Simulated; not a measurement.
# ZnS (F-43m) under uniaxial strain along [001], part 2 of 3

Aim: how do the optical modes of ZnS (F-43m) shift and split under this strain?

DFT LDA, scalar-relativistic, plane waves, PAW; PAW set soft_1.

So far. Step 3 (Tight relaxation): The forces vanish by symmetry and the pressure is -0.006 GPa, within the tolerances set. The cell now holds 18.58 Å³/atom.

The database entry behind the starting cell differs from later determinations by our own check (about 0.1 % short), so it need not match the best structure at ambient conditions.

## (4) Modes at rest

The modes at rest are the reference of the series, and the response to a field gives the dielectric tensor and the Born charges.

Input file input.yaml:

```yaml
crystal:
  lattice:
    - [0.0, 2.6483577737, 2.6483577737]
    - [2.6483577737, 0.0, 2.6483577737]
    - [2.6483577737, 2.6483577737, 0.0]
  atoms:
    - { symbol: S, position: [0.0, 0.0, 0.0] }
    - { symbol: Zn, position: [0.75, 0.75, 0.75] }
kpoints:
  mp_grid: { grid: [12, 12, 12] }
hamiltonian:
  xc: lda
  pseudopotentials: { kind: paw, paw: { folder: soft_1 }, xc_functional: pbe }
scf:
  occupations: { method: fixed }
output:
  eigenvalues: true
phonons:
  method: dfpt
  dielectric: true
  rigid_motions: translations
```

Run with:

```console
dft run input.yaml --threads 4 --pin off --max-ram 10240MiB --backend cpu --events-out ev --progress --plain --runs-dir out
```

Numbers of over 12 decimals in the logs are rounded to 6 here.

Log:

```text
[...]
Crystal: 2 atoms, lattice volume = 37.150 Å³
Basis set: ecut = 420 eV, 725 PW (Γ), exchange–correlation on 54×54×54 points (8 copies of the dense FFT grid, shifted against one another)
Bands: 13, of which v1, the nominal top of the filled ones, is band 9 counted from 1 (8 counted from 0)
Symmetry: 24 space group operations
k-points: 280 of 1728 (irreducible under 4 space group operations, time reversal used)
[...]
SCF iter   1: F=—  HF=-4117.546344 eV  |F-HF|=—  |Δ(HF+E_count)|=         —  Δρ=3.82e-2  dr2=3.38e-1  ethr=3.10e-3  ⟨swp⟩=5.1  Hψ=21841  notcnv=0  defer=531
[...]
SCF iter   9: F=-4117.442650 eV  HF=-4117.442650 eV  |F-HF|=4.73e-11  |Δ(HF+E_count)|=  4.32e-10  Δρ=3.18e-7  dr2=1.74e-11  ethr=1.00e-12  ⟨swp⟩=8.1  Hψ=25295  notcnv=0
SCF 1 converged in 9 iterations: F = -4117.442650 eV  dr2 = 1.74e-11
[...]
NSCF: frozen V_eff on 1 k-points
DFPT response loops at Γ: preconditioner auto → none (the input reference at scf.mixing.eps_inf says where Resta's filter doesn't serve); β = 0.50; Broyden in place of MSR1
── the response to a field inside a basis, on 12×12×12 k-points: an SCF that follows is theirs, and a resumed run solves both again ──
Bands: 10, of which v1, the nominal top of the filled ones, is band 9 counted from 1 (8 counted from 0)
k-points: 182 of 1728 (irreducible under 6 space group operations, time reversal used)
[...]
Eigensolver: Dense (182 Hₖ)
SCF iter   1: F=—  HF=-4117.443009 eV  |F-HF|=—  |Δ(HF+E_count)|=         —  Δρ=2.48e-4  dr2=5.10e-6  ethr=1.00e-1
[...]
SCF iter   4: F=-4117.443008 eV  HF=-4117.443008 eV  |F-HF|=1.87e-9  |Δ(HF+E_count)|=   3.32e-6  Δρ=7.12e-6  dr2=7.32e-9  ethr=2.83e-8
SCF 1 converged in 4 iterations: F = -4117.443008 eV  dr2 = 7.32e-9
[...]
SCF converged after 9 iterations
Free energy (F): -4117.442650 eV
[...]
Internal energy: -4117.442650 eV  (E = F + TS)
E sigma→0 (E₀):  -4117.442650 eV
Fermi energy:    6.298099 eV
[...]
--- Band table (eV; the first three rows and the last of 280) ---
  k-point 0: bands = [... 5 lower, 0.1084, 6.2981, 6.2981, 6.2981, 8.4174, 12.4672, 12.4672, 12.4672]
  k-point 1: bands = [... 5 lower, 0.1072, 5.6610, 6.2198, 6.2198, 8.9054, 12.4036, 12.5995, 12.5995]
  k-point 2: bands = [... 5 lower, 0.1058, 4.4829, 6.0192, 6.0192, 9.5321, 12.5147, 12.9015, 12.9015]
  k-point 279: bands = [... 5 lower, 0.5833, 1.3201, 3.1883, 3.2863, 11.8024, 12.4468, 14.0808, 14.2587]
--- Phonons (Γ-DFPT): 2 representative perturbations + reference, on 280 of 1728 k-points (Σ response iterations 6) ---
  k mesh reduced under 4 symmetry operations, with k and −k counted as one. Each operation leaves every solved perturbation unchanged. A smaller set is not considered because the run solves the response to a homogeneous field
  ASR residual: 2.687e-4 → 0.000e0 eV/Å²; symmetrization residual: 3.566e-6 eV/Å²
  ASR residual per site (eV/Å²): 2.97e-5 2.69e-4
  Γ frequencies (cm⁻¹): 0.00 0.00 0.00 290.72 290.72 290.72
  ε∞ (high-frequency dielectric tensor):
        6.175087     0.000000     0.000000
        0.000000     6.175087     0.000000
        0.000000     0.000000     6.175087
  ε⁰ (static dielectric tensor: ions relaxed, cell fixed):
        8.799993     0.000000    -0.000000
        0.000000     8.799993     0.000000
       -0.000000     0.000000     8.799993
  ε⁰ − ε∞ (ionic part):
        2.624906     0.000000    -0.000000
        0.000000     2.624906     0.000000
       -0.000000     0.000000     2.624906
  softest optical mode at Γ: 290.72 cm⁻¹; the repairs (sum rule, projections) moved no ω² at Γ by more than (1.14 cm⁻¹)²
  Born effective charges Z* (e; rows j = field, columns β = displacement):
    site 0:
        -1.89819   -0.00000    0.00000
        -0.00000   -1.89819   -0.00000
         0.00000   -0.00000   -1.89819
    site 1:
         1.89819    0.00000   -0.00000
         0.00000    1.89819    0.00000
        -0.00000    0.00000    1.89819
  Z* charge neutrality: 1.576e-4 e pre-enforcement
  solved inside a basis spanned on kpoints, on 12×12×12 k-points, its susceptibility summed on 16×16×16: ε∞ is read to err by 1.6e-2, Z* by 1.3e-2 e (field_mesh: kpoints solves on kpoints); Z* is corrected for what the basis lacks
  optical modes at Γ without the LO–TO term, one row a degenerate level:
      ω (cm⁻¹)  modes    IR ((D/Å)²/amu)
        290.72      3            11.5928
  optical modes at Γ + LO–TO along q̂ = [1.0000, 0.0000, 0.0000]:
      ω (cm⁻¹)  modes    IR ((D/Å)²/amu)
        290.72      2             7.7286
        347.05      1             3.8643
  optical modes at Γ + LO–TO along q̂ = [0.0000, 1.0000, 0.0000]:
      ω (cm⁻¹)  modes    IR ((D/Å)²/amu)
        290.72      2             7.7286
        347.05      1             3.8643
  optical modes at Γ + LO–TO along q̂ = [0.0000, 0.0000, 1.0000]:
      ω (cm⁻¹)  modes    IR ((D/Å)²/amu)
        290.72      2             7.7286
        347.05      1             3.8643
```

It took 32 s on 4 threads of Arm Neoverse V1, shared host; peak memory 0.76 GiB; 2 min of CPU time.

Numbers from this step:

```
sum-rule residual before enforcement                    : 2.69e-4 eV/Å²
miss of the charge sum rule                             : 1.58e-4 e
estimated error of the dielectric tensor                : 0.01589
estimated error of the Born charges                     : 0.01258 e
point group                                             : -43m
highest optical mode at the zone centre (no LO-TO term) : 290.7 cm⁻¹
lowest optical zone-centre mode                         : 290.7 cm⁻¹
mean high-frequency dielectric constant                 : 6.175
largest Born charge (third of the trace)                : -1.898 e
mean static dielectric constant                         : 8.8
top of the zone-centre spectrum with the field          : 347.1 cm⁻¹
```

Without the LO-TO term. Patterns of degenerate modes are one choice out of their space. The modes at Γ (shares of kinetic energy by element, %):

| mode | frequency (cm⁻¹) | symmetry | S % | Zn % |
| --- | --- | --- | --- | --- |
| 1 | 0.0 | acoustic | 33 | 67 |
| 2 | 0.0 | acoustic | 33 | 67 |
| 3 | 0.0 | acoustic | 33 | 67 |
| 4 | 290.7 | T2 | 67 | 33 |
| 5 | 290.7 | T2 | 67 | 33 |
| 6 | 290.7 | T2 | 67 | 33 |

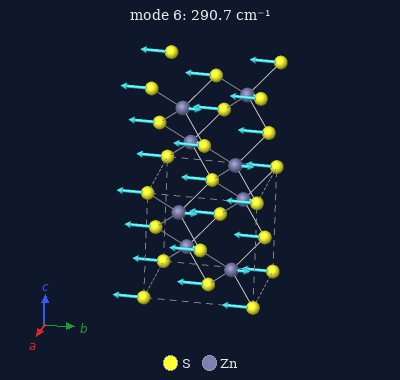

Displacement patterns of mode 6 at Γ; arrows are exaggerated. Bonds to atoms that aren't drawn are left out. 1×1×2 conventional cells are drawn. Some periodic images of atoms are drawn too.

Optical modes at the zone centre, without and with the macroscopic field of the longitudinal modes; each column is sorted by frequency, so a row need not hold one and the same mode. Modes with and without the field, by row:

| rank among optical modes | no field (cm⁻¹) | q along (1, 0, 0) (cm⁻¹) |
| --- | --- | --- |
| 1 | 290.7 | 290.7 |
| 2 | 290.7 | 290.7 |
| 3 | 290.7 | 347.1 |

Born charge (rows field, columns displacement) (e), principal values of the symmetric part by kind of site:

| atom | atoms with these values | low | middle | high | mean |
| --- | --- | --- | --- | --- | --- |
| S1 | 1 | -1.90 | -1.90 | -1.90 | -1.90 |
| Zn2 | 1 | 1.90 | 1.90 | 1.90 | 1.90 |

In full for Zn2:

```
1.90 0.00 0.00
0.00 1.90 0.00
0.00 0.00 1.90
```

High-frequency dielectric tensor:

```
6.18 0.00 0.00
0.00 6.18 0.00
0.00 0.00 6.18
```

Static dielectric tensor (ions relaxed, fixed cell):

```
8.80 0.00 0.00
0.00 8.80 0.00
0.00 0.00 8.80
```

Transverse modes. Infrared lines, with heights relative to the strongest:

| position (cm⁻¹) | label | relative intensity |
| --- | --- | --- |
| 291 | T2 | 100 |

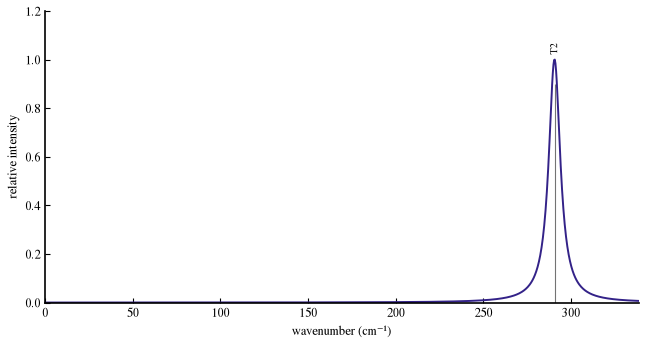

The infrared spectrum, broadened with Lorentzians of width 8 cm⁻¹; bars mark the lines.

Before it was imposed, the acoustic sum rule was missed by 2.7e-4 eV/Å² and the charge sum rule by 1.6e-4 e. Small misses are needed for a sound result but don't prove that mesh and cutoff are converged. The lowest optical mode is real, 291 cm⁻¹.

## (5) A member of the series: uniaxial strain of +4 % along [001]

The cell takes a uniaxial strain of +4 % along [001]. The strained length and the angles are held, while the rest of the cell and the atoms relax.

input.yaml, the sections that differ from step 4:

```yaml
crystal:
  lattice:
    - [0.0, 2.618904968, 2.7542920846]
    - [2.618904968, 0.0, 2.7542920846]
    - [2.618904968, 2.618904968, 0.0]
  atoms:
    - { symbol: S, position: [0.0, 0.0, 0.0] }
    - { symbol: Zn, position: [0.75, 0.75, 0.75] }
  conventional_axes: [[-1, 1, 1], [1, -1, 1], [1, 1, -1]]
output:
  forces: true
  stress: true
  eigenvalues: true
relax:
  adjacent_minimum: "off"
  f_tol: 0.001
  max_steps: 60
  cell: { stress_tol: 0.01, fix: [c, angles] }
# kpoints, hamiltonian, scf: as in step 4
# phonons: removed
```

Log:

```text
[...]
Crystal: 2 atoms, lattice volume = 37.782 Å³
Basis set: ecut = 420 eV, 741 PW (Γ)
Bands: 13, of which v1, the nominal top of the filled ones, is band 9 counted from 1 (8 counted from 0)
Symmetry: 8 space group operations
[...]
k-points: 163 of 1728 (time reversal used)
[...]
k-point 162: bands = [... 5 lower, 0.1823, 1.0766, 3.9357, 3.9357, 9.4533, 10.3898, 16.7837, 18.3104]
--- Relaxed structure (3 steps of the walk, 3 accepted, 1 SCFs on fresh bases) ---
[...]
cell:  # Å, volume = 37.5112 Å³
    - [0, 2.609518, 2.7542920846]
    - [2.609518, 0, 2.7542920846]
    - [2.609518, 2.609518, 0]
  atoms:
    - { symbol: S, position: [0, 0, 0] }
    - { symbol: Zn, position: [0.75, 0.75, 0.750000] }
[key lines of the parts left out:]
SCF converged after 7 iterations
Free energy (F): -4117.430601 eV
Fermi energy:    6.234395 eV
P = ⅓ Tr σ = -0.9046 GPa (-9.046 kbar)
```

Elapsed: 11 s, on 4 threads; peak memory 0.42 GiB.

Relaxation path:

| step | energy less that of the first step (eV) | largest force component (eV/Å) | pressure (GPa) | volume (Å³) |
| --- | --- | --- | --- | --- |
| 1 | 0.0000 | 0.0000 | -1.48 | 37.78 |
| 2 | -0.0005 | 0.0000 | -1.14 | 37.62 |
| 3 | -0.0006 | 0.0000 | -0.90 | 37.51 |
| 4* | -0.0005 | 0.0000 | -0.90 | 37.51 |

Relaxation steps marked * repeat the geometry before them on a plane-wave basis chosen anew for their cell, so energy and pressure can jump there.

Forces are held to the 8 operations that the run works with; a distortion that breaks them can't arise in this run.

| conventional cell, symmetrised | before | after | change |
| --- | --- | --- | --- |
| a (Å) | 3.704 | 3.690 | -0.4 % |
| b (Å) | 3.704 | 3.690 | -0.4 % |
| c (Å) | 5.509 | 5.509 | -0.0 % |
| volume (Å³/atom) | 18.89 | 18.76 | -0.7 % |

Final coordinates:

```
S Zn
1.0
     0.00000    2.60952    2.75429
     2.60952    0.00000    2.75429
     2.60952    2.60952    0.00000
S Zn
1 1
Direct
  0.00000 0.00000 0.00000
  0.75000 0.75000 0.75000
```

This step gave:

```yaml
pressure: -0.9046 GPa
gap_on_the_k_mesh: 1.993 eV
volume_per_atom: 18.76 Å³
```

The forces vanish by symmetry.

## (6) Modes of this member: uniaxial strain of +4 % along [001]

The zone-centre modes follow for uniaxial strain of +4 % along [001], with the response to a field.

input.yaml, the sections that differ from step 5:

```yaml
crystal:
  lattice:
    - [0.0, 2.6095180326, 2.7542920846]
    - [2.6095180326, 0.0, 2.7542920846]
    - [2.6095180326, 2.6095180326, 0.0]
  atoms:
    - { symbol: S, position: [0.0, 0.0, 0.0] }
    - { symbol: Zn, position: [0.75, 0.75, 0.75] }
output:
  eigenvalues: true
phonons:
  method: dfpt
  dielectric: true
  rigid_motions: translations
# kpoints, hamiltonian, scf: as in step 5
# relax: removed
```

Log:

```text
[...]
Crystal: 2 atoms, lattice volume = 37.511 Å³
Basis set: ecut = 420 eV, 741 PW (Γ), exchange–correlation on 54×54×54 points (8 copies of the dense FFT grid, shifted against one another)
Bands: 13, of which v1, the nominal top of the filled ones, is band 9 counted from 1 (8 counted from 0)
Symmetry: 8 space group operations
k-points: 868 of 1728 (irreducible under 1 space group operation, time reversal used)
[...]
SCF iter   1: F=—  HF=-4117.534043 eV  |F-HF|=—  |Δ(HF+E_count)|=         —  Δρ=3.82e-2  dr2=3.38e-1  ethr=3.10e-3  ⟨swp⟩=5.1  Hψ=67739  notcnv=0  defer=1719
[...]
SCF iter   9: F=-4117.430601 eV  HF=-4117.430601 eV  |F-HF|=4.09e-11  |Δ(HF+E_count)|=  3.26e-10  Δρ=2.82e-7  dr2=1.35e-11  ethr=1.00e-12  ⟨swp⟩=8.0  Hψ=78102  notcnv=0
SCF 1 converged in 9 iterations: F = -4117.430601 eV  dr2 = 1.35e-11
[...]
Bands: 10, of which v1, the nominal top of the filled ones, is band 9 counted from 1 (8 counted from 0)
k-points: 468 of 1728 (irreducible under 2 space group operations, time reversal used)
[...]
Eigensolver: Dense (468 Hₖ)
SCF iter   1: F=—  HF=-4117.431036 eV  |F-HF|=—  |Δ(HF+E_count)|=         —  Δρ=2.48e-4  dr2=5.33e-6  ethr=1.00e-1
[...]
SCF iter   4: F=-4117.431036 eV  HF=-4117.431036 eV  |F-HF|=1.82e-9  |Δ(HF+E_count)|=   4.16e-6  Δρ=7.38e-6  dr2=7.72e-9  ethr=2.96e-8
SCF 1 converged in 4 iterations: F = -4117.431036 eV  dr2 = 7.72e-9
[...]
SCF converged after 9 iterations
Free energy (F): -4117.430601 eV
[...]
Internal energy: -4117.430601 eV  (E = F + TS)
E sigma→0 (E₀):  -4117.430601 eV
Fermi energy:    6.234393 eV
[...]
--- Band table (eV; the first three rows and the last of 868) ---
  k-point 0: bands = [... 5 lower, 0.0177, 6.0094, 6.2344, 6.2344, 8.2273, 12.3558, 12.3674, 12.3674]
  k-point 1: bands = [... 5 lower, 0.0157, 5.5073, 6.0175, 6.1652, 8.7195, 12.2640, 12.5038, 12.5065]
  k-point 2: bands = [... 5 lower, 0.0116, 4.3537, 5.7905, 5.9876, 9.3525, 12.3064, 12.8099, 12.8325]
  k-point 867: bands = [... 5 lower, 0.2229, 0.4647, 5.0474, 5.3763, 9.2948, 12.7141, 13.1445, 14.9731]
[...]
k mesh reduced under 1 symmetry operation, with k and −k counted as one. Each operation leaves every solved perturbation unchanged. A smaller set is not considered because the run solves the response to a homogeneous field
  ASR residual: 2.393e-4 → 0.000e0 eV/Å²; symmetrization residual: 4.496e-6 eV/Å²
  ASR residual per site (eV/Å²): 2.83e-5 2.39e-4
  Γ frequencies (cm⁻¹): 0.00 0.00 0.00 282.13 282.13 289.87
  ε∞ (high-frequency dielectric tensor):
        6.126580    -0.000000    -0.000000
       -0.000000     6.126580     0.000000
       -0.000000     0.000000     6.359593
  ε⁰ (static dielectric tensor: ions relaxed, cell fixed):
        8.811586    -0.000000    -0.000000
       -0.000000     8.811586     0.000000
       -0.000000     0.000000     9.289905
  ε⁰ − ε∞ (ionic part):
        2.685005    -0.000000    -0.000000
       -0.000000     2.685005     0.000000
       -0.000000     0.000000     2.930312
[...]
Born effective charges Z* (e; rows j = field, columns β = displacement):
    site 0:
        -1.87211    0.00000    0.00000
         0.00000   -1.87211   -0.00000
        -0.00000   -0.00000   -2.00943
    site 1:
         1.87211    0.00000   -0.00000
         0.00000    1.87211    0.00000
         0.00000    0.00000    2.00943
  Z* charge neutrality: 7.758e-4 e pre-enforcement
[...]
optical modes at Γ without the LO–TO term, one row a degenerate level:
      ω (cm⁻¹)  modes    IR ((D/Å)²/amu)
        282.13      2             7.5176
        289.87      1             4.3305
  optical modes at Γ + LO–TO along q̂ = [1.0000, 0.0000, 0.0000]:
      ω (cm⁻¹)  modes    IR ((D/Å)²/amu)
        282.13      1             3.7588
        289.87      1             4.3305
        338.35      1             3.7588
  optical modes at Γ + LO–TO along q̂ = [0.0000, 1.0000, 0.0000]:
      ω (cm⁻¹)  modes    IR ((D/Å)²/amu)
        282.13      1             3.7588
        289.87      1             4.3305
        338.35      1             3.7588
  optical modes at Γ + LO–TO along q̂ = [0.0000, 0.0000, 1.0000]:
      ω (cm⁻¹)  modes    IR ((D/Å)²/amu)
        282.13      2             7.5176
        350.35      1             4.3305
```

Elapsed: 1.9 min, on 4 threads; peak memory 1.8 GiB.

Numbers from this step:

```yaml
sum_rule_residual_before_enforcement: 2.39e-4 eV/Å²
miss_of_the_charge_sum_rule: 7.76e-4 e
estimated_error_of_the_dielectric_tensor: 0.01666
estimated_error_of_the_born_charges: 0.01338 e
point_group: -42m
highest_optical_mode_at_the_zone_centre_no_lo_to_term: 289.9 cm⁻¹
lowest_optical_zone_centre_mode: 282.1 cm⁻¹
mean_high_frequency_dielectric_constant: 6.204
largest_born_charge_third_of_the_trace: -1.918 e
mean_static_dielectric_constant: 8.971
top_of_the_zone_centre_spectrum_with_the_field: 350.4 cm⁻¹
```

Without the LO-TO term. Patterns of degenerate modes are one choice out of their space. The modes at Γ (shares of kinetic energy by element, %):

| mode | frequency (cm⁻¹) | symmetry | S % | Zn % |
| --- | --- | --- | --- | --- |
| 1 | 0.0 | acoustic | 33 | 67 |
| 2 | 0.0 | acoustic | 33 | 67 |
| 3 | 0.0 | acoustic | 33 | 67 |
| 4 | 282.1 | E | 67 | 33 |
| 5 | 282.1 | E | 67 | 33 |
| 6 | 289.9 | B2 | 67 | 33 |

Transverse modes. Lines of the infrared spectrum (strongest = 100):

| position (cm⁻¹) | label | relative intensity |
| --- | --- | --- |
| 282 | E | 100 |
| 290 | B2 | 58 |

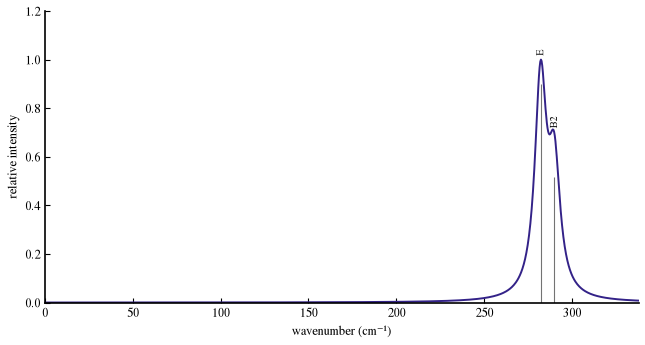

The infrared spectrum, broadened with Lorentzians of width 8 cm⁻¹; bars mark the lines.

Without the LO-TO term the lowest optical mode is real, 282 cm⁻¹, and the highest lies at 289.9 cm⁻¹.

## (7) Relaxation of a member: uniaxial strain of -4 % along [001]

The cell takes a uniaxial strain of -4 % along [001]. The strained length and the angles are held, while the rest of the cell and the atoms relax.

input.yaml, the sections that differ from step 6:

```yaml
crystal:
  lattice:
    - [0.0, 2.6791272696, 2.5424234629]
    - [2.6791272696, 0.0, 2.5424234629]
    - [2.6791272696, 2.6791272696, 0.0]
  atoms:
    - { symbol: S, position: [0.0, 0.0, 0.0] }
    - { symbol: Zn, position: [0.75, 0.75, 0.75] }
  conventional_axes: [[-1, 1, 1], [1, -1, 1], [1, 1, -1]]
output:
  forces: true
  stress: true
  eigenvalues: true
relax:
  adjacent_minimum: "off"
  f_tol: 0.001
  max_steps: 60
  cell: { stress_tol: 0.01, fix: [c, angles] }
# kpoints, hamiltonian, scf: as in step 6
# phonons: removed
```

Log:

```text
[...]
Crystal: 2 atoms, lattice volume = 36.498 Å³
Basis set: ecut = 420 eV, 717 PW (Γ)
Bands: 13, of which v1, the nominal top of the filled ones, is band 9 counted from 1 (8 counted from 0)
Symmetry: 8 space group operations
[...]
k-points: 163 of 1728 (time reversal used)
[...]
k-point 162: bands = [... 5 lower, 0.5311, 1.7233, 3.7151, 3.7151, 9.2674, 9.9134, 18.0599, 18.5588]
--- Relaxed structure (3 steps of the walk, 3 accepted, 1 SCFs on fresh bases) ---
[...]
cell:  # Å, volume = 36.7880 Å³
    - [0, 2.689765, 2.5424234629]
    - [2.689765, 0, 2.5424234629]
    - [2.689765, 2.689765, 0]
  atoms:
    - { symbol: S, position: [0, 0, 0] }
    - { symbol: Zn, position: [0.750000, 0.750000, 0.750000] }
[key lines of the parts left out:]
SCF converged after 7 iterations
Free energy (F): -4117.431572 eV
Fermi energy:    6.555564 eV
P = ⅓ Tr σ = 0.7599 GPa (7.599 kbar)
```

Elapsed: 11 s, on 4 threads; peak memory 0.41 GiB; 42 s of CPU time.

Relaxation path:

| step | energy less that of the first step (eV) | largest force component (eV/Å) | pressure (GPa) | volume (Å³) |
| --- | --- | --- | --- | --- |
| 1 | 0.0000 | 0.0000 | 1.50 | 36.50 |
| 2 | -0.0005 | 0.0000 | 1.09 | 36.66 |
| 3 | -0.0006 | 0.0000 | 0.76 | 36.79 |
| 4* | -0.0007 | 0.0000 | 0.76 | 36.79 |

Relaxation steps marked * repeat the geometry before them on a plane-wave basis chosen anew for their cell, so energy and pressure can jump there.

Forces are held to the 8 operations that the run works with; a distortion that breaks them can't arise in this run.

| conventional cell, symmetrised | before | after | change |
| --- | --- | --- | --- |
| a (Å) | 3.789 | 3.804 | +0.4 % |
| b (Å) | 3.789 | 3.804 | +0.4 % |
| c (Å) | 5.085 | 5.085 | +0.0 % |
| volume (Å³/atom) | 18.25 | 18.39 | +0.8 % |

The relaxed structure:

```cif
data_structure
_symmetry_space_group_name_H-M 'P 1'
_symmetry_Int_Tables_number 1
_cell_length_a 3.7012
_cell_length_b 3.7012
_cell_length_c 3.8039
_cell_angle_alpha 59.078
_cell_angle_beta 59.078
_cell_angle_gamma 61.845
_cell_volume 36.79
loop_
_atom_site_label
_atom_site_type_symbol
_atom_site_fract_x
_atom_site_fract_y
_atom_site_fract_z
_atom_site_occupancy
S1 S 0.00000 0.00000 0.00000 1
Zn2 Zn 0.75000 0.75000 0.75000 1
```

This step gave:

- pressure: 0.7599 GPa
- gap on the k-mesh: 2.031 eV
- volume per atom: 18.39 Å³

The forces vanish by symmetry.

(Part 2 of 3 ends here.)

[Logs are printed without paths, hosts, clocks, repeated set-up lines and the standing remarks that a program may print on its own settings, such as how far it seeks lower states.]

[Hosts, paths, dates, database ids (printed as entryN), source tags and the programs' standing remarks are cut or masked in the printed files.]
